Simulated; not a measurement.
**Al2H2 (triplet): correlated methods under varied settings at distance Al1–H3 = 2.165 Å**

What do other methods and options give for Al2H2 (triplet) at this geometry, and how long do they take?

Computed with an electronic-structure code, Gaussian basis. Level: the settings change from run to run.

15 further runs of the same task are left out: 9 that didn't finish, 6 set aside as unsound or not needed.

### Step 1. The geometry

The geometry derives from a PBE0/def2-TZVP stationary point (not a proven minimum). One bond is set to the value named and the two fragments are kept rigid.

4 atoms, charge 0, spin multiplicity 3.

Atoms are counted from 1 here; the program's logs count them from 0.

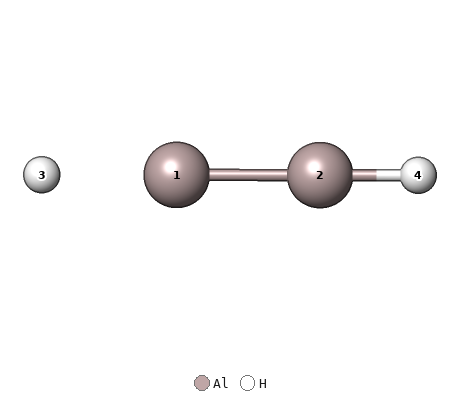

The geometry (aluminium light grey, hydrogen white); atoms are numbered from 1 in the order of the file.

### Step 2. MP2 on UHF/def2-SVP

in.yaml

```yaml
crystal:
  periodic: [false, false, false]
  atoms:
    - {symbol: Al, position_ang: [0.000000, 0.000000, 1.002392]}
    - {symbol: Al, position_ang: [0.000000, 0.000000, -1.297620]}
    - {symbol: H, position_ang: [0.000000, 0.000000, 3.167392]}
    - {symbol: H, position_ang: [0.000000, 0.000000, -2.872163]}
basis:
  gaussian: {orbitals: def2-SVP}
magnetization: {spin_polarized: true, initial_magnetization: 2}
correlation: {method: mp2, electrons: outside_noble_gas}
```

The run is started by

```sh
dft run in.yaml --threads 1 --pin off --events-out ev --progress --plain --max-ram 2393MiB
```

Log:

```text
Functional definition: HF
  name "HF"
  cite "Fock, Z. Phys. 61, 126 (1930) doi:10.1007/BF01340294"
  parent pbe
  exchange = exact_x
  correlation = 0
420 factors; integrals over basis functions are off by at most 1.4e-3 eV
mean field evaluation 1: about -13187.2365 eV, gradient 7.9e0 eV
mean field evaluation 2: about -13187.2498 eV, gradient 8.0e0 eV
mean field evaluation 4: about -13188.3247 eV, gradient 1.3e0 eV
mean field evaluation 8: about -13188.4158 eV, gradient 1.5e-1 eV
mean field evaluation 16: about -13188.5332 eV, gradient 8.0e-1 eV
mean field evaluation 32: about -13189.5126 eV, gradient 1.3e0 eV
mean field -13189.68686393 eV, -484.7120519585 hartree, gradient 9.7e-6 eV, S^2 2.236339; 7 other end points of the search recorded, 0 dependent functions left out
10 core orbitals not correlated: weight in the atoms' cores, before any rotation towards them, 1.000 or more for the frozen orbitals, at most 0.000 for the correlated occupied ones
reference -13189.68686393 eV, -484.7120519585 hartree; 5, 3 occupied and 31, 33 virtual orbitals, 420 factors
second order -2.61173905 eV of doubles, -0.00000000 eV of singles
Total energy: -13192.29860298 eV, -484.8080315985 hartree
```

Run time: 0.57 s. Hardware: 1 thread of Arm Neoverse V2, shared host.

From the report: ⟨S²⟩ of the determinant 2.236 (pure triplet: 2.00).

### Step 3. CCSD(T) on UHF/6-31G

Edit in.yaml of step 2 so:

```diff
@@ -8,4 +8,6 @@
 basis:
-  gaussian: {orbitals: def2-SVP}
+  gaussian: {orbitals: 6-31G}
 magnetization: {spin_polarized: true, initial_magnetization: 2}
-correlation: {method: mp2, electrons: outside_noble_gas}
+correlation: {method: ccsd_t, electrons: valence}
+scf: {lower_state_search: off}
+output: {forces: true}
```

Launched as before.

Log (excerpt; [...] marks lines left out):

```text
Functional definition: HF
  name "HF"
  cite "Fock, Z. Phys. 61, 126 (1930) doi:10.1007/BF01340294"
  parent pbe
[...]
340 factors; integrals over basis functions are off by at most 1.3e-4 eV
[...]
mean field -13192.51825290 eV, -484.8161035839 hartree, gradient 2.5e-6 eV, S^2 2.322952; 1 other end points of the search recorded, 0 dependent functions left out
10 core orbitals not correlated: weight in the atoms' cores, before any rotation towards them, 1.000 or more for the frozen orbitals, at most 0.000 for the correlated occupied ones
reference -13192.51825290 eV, -484.8161035839 hartree; 5, 3 occupied and 15, 17 virtual orbitals, 340 factors
second order -1.50219003 eV of doubles, -0.00000000 eV of singles
cycle   1  -1.92569068 eV  change   -4.2e-1 eV  update   8.0e-2
[...]
cycle  17  -2.40139028 eV  change   -5.7e-8 eV  update   4.6e-7
perturbative correction -0.06864441 eV, -0.0025226355 hartree
[...]
Total energy: -13194.98828758 eV, -484.9068756844 hartree
Atom 0 at     0.000000     0.000000     1.002392 Å, force     0.000000    -0.000000     3.295584 eV/Å
Atom 1 at     0.000000     0.000000    -1.297620 Å, force    -0.000000     0.000000    -0.589302 eV/Å
Atom 2 at     0.000000     0.000000     3.167392 Å, force    -0.000000    -0.000000    -2.219969 eV/Å
Atom 3 at     0.000000     0.000000    -2.872163 Å, force    -0.000000     0.000000    -0.486313 eV/Å
Dipole moment:    -0.000000    -0.000000    -0.144020 e Å
Checks for a lower state left out: starts, cluster_reference, orbital_swaps, neighbouring_geometries, increment
```

It took 0.72 s on 1 thread of Arm Neoverse V2, shared host.

From the report: ⟨S²⟩ of the determinant 2.323 (pure triplet: 2.00); correlation -2.4700 eV; T1 0.056; largest double amplitude 0.10.

### Step 4. FCI/STO-3G

Edit in.yaml of step 3 so:

```diff
@@ -8,6 +8,5 @@
 basis:
-  gaussian: {orbitals: 6-31G}
-magnetization: {spin_polarized: true, initial_magnetization: 2}
-correlation: {method: ccsd_t, electrons: valence}
-scf: {lower_state_search: off}
+  gaussian: {orbitals: STO-3G}
+magnetization: {spin_polarized: false, initial_magnetization: 2}
+correlation: {method: fci, electrons: outside_noble_gas}
 output: {forces: true}
```

Launched as before.

Log (excerpt; [...] marks lines left out):

```text
Functional definition: HF
  name "HF"
  cite "Fock, Z. Phys. 61, 126 (1930) doi:10.1007/BF01340294"
  parent pbe
[...]
320 factors; integrals over basis functions are off by at most 2.7e-8 eV
[...]
mean field -13030.60612662 eV, -478.8659426913 hartree, gradient 1.7e-6 eV, S^2 2.000000; 10 other end points of the search recorded, 0 dependent functions left out
[...]
determinant -13030.60612662 eV, -478.8659426913 hartree, with singles and doubles -13032.89558509 eV, -478.9500787382 hartree
determinant -13028.88731669 eV, -478.8027775913 hartree, with singles and doubles -13032.53202359 eV, -478.9367180994 hartree
determinant -13027.17466031 eV, -478.7398386301 hartree, with singles and doubles -13030.04816021 eV, -478.8454378039 hartree
determinant -13030.60612662 eV, -478.8659426913 hartree, with singles and doubles -13032.89491862 eV, -478.9500542459 hartree
determinant -13028.88731669 eV, -478.8027775913 hartree, with singles and doubles -13032.51854711 eV, -478.9362228480 hartree
10 core orbitals not correlated: weight in the atoms' cores, before any rotation towards them, 0.999 or more for the frozen orbitals, at most 0.000 for the correlated occupied ones
reference -13030.60612662 eV, -478.8659426913 hartree; 5, 3 occupied and 5, 7 virtual orbitals, 320 factors
state -13032.99385384 eV, -478.9536900479 hartree
[...]
Total energy: -13032.99385384 eV, -478.9536900479 hartree
Atom 0 at     0.000000     0.000000     1.002392 Å, force     0.000000     0.000000     2.731773 eV/Å
Atom 1 at     0.000000     0.000000    -1.297620 Å, force     0.000000    -0.000000    -1.642338 eV/Å
Atom 2 at     0.000000     0.000000     3.167392 Å, force    -0.000000    -0.000000    -1.443990 eV/Å
Atom 3 at     0.000000     0.000000    -2.872163 Å, force    -0.000000     0.000000     0.354554 eV/Å
Dipole moment:    -0.000000    -0.000000    -0.196541 e Å
```

Wall time 0.87 s (1 thread of Arm Neoverse V2, shared host).

From the report: 11,024 determinants, symmetry B1.

### Step 5. HF/6-31G

Edit in.yaml of step 4 so:

```diff
@@ -8,5 +8,6 @@
 basis:
-  gaussian: {orbitals: STO-3G}
+  gaussian: {orbitals: 6-31G}
 magnetization: {spin_polarized: false, initial_magnetization: 2}
-correlation: {method: fci, electrons: outside_noble_gas}
-output: {forces: true}
+hamiltonian: {xc: hf}
+accuracy: high
+output: {orbitals: {seedname: orbitals}}
```

Launched as before.

Log:

```text
Functional definition: HF
  name "HF"
  cite "Fock, Z. Phys. 61, 126 (1930) doi:10.1007/BF01340294"
  parent pbe
  exchange = exact_x
  correlation = 0
622 factors; integrals over basis functions are off by at most 3.5e-9 eV
mean field evaluation 1: about -13191.4658 eV, gradient 8.3e0 eV
mean field evaluation 2: about -13191.4779 eV, gradient 8.4e0 eV
mean field evaluation 4: about -13192.2430 eV, gradient 8.0e-1 eV
mean field evaluation 8: about -13192.2508 eV, gradient 1.6e-3 eV
mean field evaluation 16: about -13191.2478 eV, gradient 3.4e0 eV
mean field evaluation 32: about -13192.2155 eV, gradient 5.5e-1 eV
mean field evaluation 64: about -13192.0458 eV, gradient 2.9e0 eV
mean field -13192.25081474 eV, -484.8062754129 hartree, gradient 2.1e-8 eV, S^2 2.000000; 2 other end points of the search recorded, 0 dependent functions left out
reference -13192.25081474 eV, -484.8062754129 hartree; 15, 13 occupied and 15, 17 virtual orbitals, 622 factors
Total energy: -13192.25081474 eV, -484.8062754129 hartree
```

Run time: 0.42 s. Hardware: 1 thread of Arm Neoverse V2, shared host.

### Step 6. MRCISD+Q(4,7)/6-31G

Edit in.yaml of step 5 so:

```diff
@@ -10,4 +10,2 @@
 magnetization: {spin_polarized: false, initial_magnetization: 2}
-hamiltonian: {xc: hf}
-accuracy: high
-output: {orbitals: {seedname: orbitals}}
+correlation: {method: fic_mrcisd_q, electrons: valence, active_space: {window: {electrons: 4, orbitals: 7}, states: [{multiplicity: 3, weights: [0.5, 1, 1, 1]}, {multiplicity: 5, weights: [1]}]}}
```

The command is unchanged.

Log:

```text
Functional definition: HF
  name "HF"
  cite "Fock, Z. Phys. 61, 126 (1930) doi:10.1007/BF01340294"
  parent pbe
  exchange = exact_x
  correlation = 0
591 factors; integrals over basis functions are off by at most 7.9e-8 eV
mean field evaluation 1: about -13191.4664 eV, gradient 8.3e0 eV
mean field evaluation 2: about -13191.4782 eV, gradient 8.4e0 eV
mean field evaluation 4: about -13192.2430 eV, gradient 8.0e-1 eV
mean field evaluation 8: about -13192.2508 eV, gradient 1.6e-3 eV
mean field evaluation 16: about -13191.2476 eV, gradient 3.4e0 eV
mean field -13192.25081471 eV, -484.8062754119 hartree, gradient 2.5e-6 eV, S^2 2.000000; 4 other end points of the search recorded, 0 dependent functions left out
reference -13192.25081471 eV, -484.8062754119 hartree; 15, 13 occupied and 15, 17 virtual orbitals, 591 factors
state -13193.34779223 eV, -484.8465885920 hartree
state -13191.82793861 eV, -484.7907350018 hartree
state -13191.82793861 eV, -484.7907350018 hartree
state -13190.92667256 eV, -484.7576140852 hartree
contracted CI cycle   1: correlation 0.00000000 eV, 0.0000000000 hartree, residual 6.88e0 eV
contracted CI cycle   2: correlation -1.46419198 eV, -0.0538080630 hartree, residual 1.55e0 eV
contracted CI cycle   3: correlation -1.55294794 eV, -0.0570697843 hartree, residual 5.28e-1 eV
contracted CI cycle   4: correlation -1.56212166 eV, -0.0574069121 hartree, residual 1.76e-1 eV
contracted CI cycle   5: correlation -1.56320042 eV, -0.0574465560 hartree, residual 7.13e-2 eV
contracted CI cycle   6: correlation -1.56335116 eV, -0.0574520953 hartree, residual 2.73e-2 eV
contracted CI cycle   7: correlation -1.56337084 eV, -0.0574528186 hartree, residual 1.01e-2 eV
contracted CI cycle   8: correlation -1.56337357 eV, -0.0574529192 hartree, residual 3.85e-3 eV
contracted CI cycle   9: correlation -1.56337398 eV, -0.0574529340 hartree, residual 1.48e-3 eV
contracted CI cycle  10: correlation -1.56337403 eV, -0.0574529361 hartree, residual 5.55e-4 eV
state -13193.34779223 eV, -484.8465885920 hartree; corrected -13195.01805331 eV, -484.9079695545 hartree
contracted CI cycle   1: correlation 0.00000000 eV, 0.0000000000 hartree, residual 7.07e0 eV
contracted CI cycle   2: correlation -1.58222219 eV, -0.0581455932 hartree, residual 1.52e0 eV
contracted CI cycle   3: correlation -1.66472780 eV, -0.0611776182 hartree, residual 5.02e-1 eV
contracted CI cycle   4: correlation -1.67336483 eV, -0.0614950232 hartree, residual 1.75e-1 eV
contracted CI cycle   5: correlation -1.67439074 eV, -0.0615327249 hartree, residual 7.69e-2 eV
contracted CI cycle   6: correlation -1.67454745 eV, -0.0615384836 hartree, residual 3.06e-2 eV
contracted CI cycle   7: correlation -1.67457019 eV, -0.0615393195 hartree, residual 1.04e-2 eV
contracted CI cycle   8: correlation -1.67457313 eV, -0.0615394275 hartree, residual 3.70e-3 eV
contracted CI cycle   9: correlation -1.67457350 eV, -0.0615394410 hartree, residual 1.38e-3 eV
contracted CI cycle   1: correlation 0.00000000 eV, 0.0000000000 hartree, residual 7.07e0 eV
contracted CI cycle   2: correlation -1.58222219 eV, -0.0581455932 hartree, residual 1.52e0 eV
contracted CI cycle   3: correlation -1.66472780 eV, -0.0611776182 hartree, residual 5.02e-1 eV
contracted CI cycle   4: correlation -1.67336483 eV, -0.0614950232 hartree, residual 1.75e-1 eV
contracted CI cycle   5: correlation -1.67439074 eV, -0.0615327249 hartree, residual 7.69e-2 eV
contracted CI cycle   6: correlation -1.67454745 eV, -0.0615384836 hartree, residual 3.06e-2 eV
contracted CI cycle   7: correlation -1.67457019 eV, -0.0615393195 hartree, residual 1.04e-2 eV
contracted CI cycle   8: correlation -1.67457313 eV, -0.0615394275 hartree, residual 3.70e-3 eV
contracted CI cycle   9: correlation -1.67457350 eV, -0.0615394410 hartree, residual 1.38e-3 eV
state -13191.82793861 eV, -484.7907350018 hartree; corrected -13193.62938436 eV, -484.8569369121 hartree
state -13191.82793861 eV, -484.7907350018 hartree; corrected -13193.62938436 eV, -484.8569369121 hartree
contracted CI cycle   1: correlation 0.00000000 eV, 0.0000000000 hartree, residual 6.65e0 eV
contracted CI cycle   2: correlation -1.42844785 eV, -0.0524944902 hartree, residual 1.47e0 eV
contracted CI cycle   3: correlation -1.50375555 eV, -0.0552619973 hartree, residual 4.81e-1 eV
contracted CI cycle   4: correlation -1.51057615 eV, -0.0555126495 hartree, residual 1.60e-1 eV
contracted CI cycle   5: correlation -1.51136665 eV, -0.0555416998 hartree, residual 6.17e-2 eV
contracted CI cycle   6: correlation -1.51148348 eV, -0.0555459935 hartree, residual 2.36e-2 eV
contracted CI cycle   7: correlation -1.51149882 eV, -0.0555465571 hartree, residual 9.46e-3 eV
contracted CI cycle   8: correlation -1.51150117 eV, -0.0555466434 hartree, residual 3.47e-3 eV
contracted CI cycle   9: correlation -1.51150146 eV, -0.0555466541 hartree, residual 1.22e-3 eV
contracted CI cycle   1: correlation 0.00000000 eV, 0.0000000000 hartree, residual 6.65e0 eV
contracted CI cycle   2: correlation -1.42844785 eV, -0.0524944902 hartree, residual 1.47e0 eV
contracted CI cycle   3: correlation -1.50375555 eV, -0.0552619973 hartree, residual 4.81e-1 eV
contracted CI cycle   4: correlation -1.51057615 eV, -0.0555126495 hartree, residual 1.60e-1 eV
contracted CI cycle   5: correlation -1.51136665 eV, -0.0555416998 hartree, residual 6.17e-2 eV
contracted CI cycle   6: correlation -1.51148348 eV, -0.0555459935 hartree, residual 2.36e-2 eV
contracted CI cycle   7: correlation -1.51149882 eV, -0.0555465571 hartree, residual 9.46e-3 eV
contracted CI cycle   8: correlation -1.51150117 eV, -0.0555466434 hartree, residual 3.47e-3 eV
contracted CI cycle   9: correlation -1.51150146 eV, -0.0555466541 hartree, residual 1.22e-3 eV
state -13190.92667256 eV, -484.7576140852 hartree; corrected -13192.54716609 eV, -484.8171661242 hartree
state -13190.61275946 eV, -484.7460779919 hartree
contracted CI cycle   1: correlation 0.00000000 eV, 0.0000000000 hartree, residual 6.85e0 eV
contracted CI cycle   2: correlation -1.58295145 eV, -0.0581723927 hartree, residual 1.57e0 eV
contracted CI cycle   3: correlation -1.68645844 eV, -0.0619762047 hartree, residual 6.15e-1 eV
contracted CI cycle   4: correlation -1.70265425 eV, -0.0625713897 hartree, residual 2.74e-1 eV
contracted CI cycle   5: correlation -1.70596540 eV, -0.0626930721 hartree, residual 1.46e-1 eV
contracted CI cycle   6: correlation -1.70667577 eV, -0.0627191777 hartree, residual 6.23e-2 eV
contracted CI cycle   7: correlation -1.70680478 eV, -0.0627239188 hartree, residual 2.60e-2 eV
contracted CI cycle   8: correlation -1.70682815 eV, -0.0627247774 hartree, residual 1.22e-2 eV
contracted CI cycle   9: correlation -1.70683262 eV, -0.0627249418 hartree, residual 5.08e-3 eV
contracted CI cycle  10: correlation -1.70683333 eV, -0.0627249680 hartree, residual 1.88e-3 eV
contracted CI cycle  11: correlation -1.70683343 eV, -0.0627249717 hartree, residual 6.93e-4 eV
state -13190.61275946 eV, -484.7460779919 hartree; corrected -13192.50000268 eV, -484.8154329009 hartree
Total energy: -13193.29221426 eV, -484.8445461392 hartree
```

Wall time 3.2 s (1 thread of Arm Neoverse V2, shared host).

From the report: 112 determinants; active occupations (of the averaged states) 1.67, 0.71, 0.66, 0.66, 0.13, 0.13, 0.04.

[end of part 1 of 2]
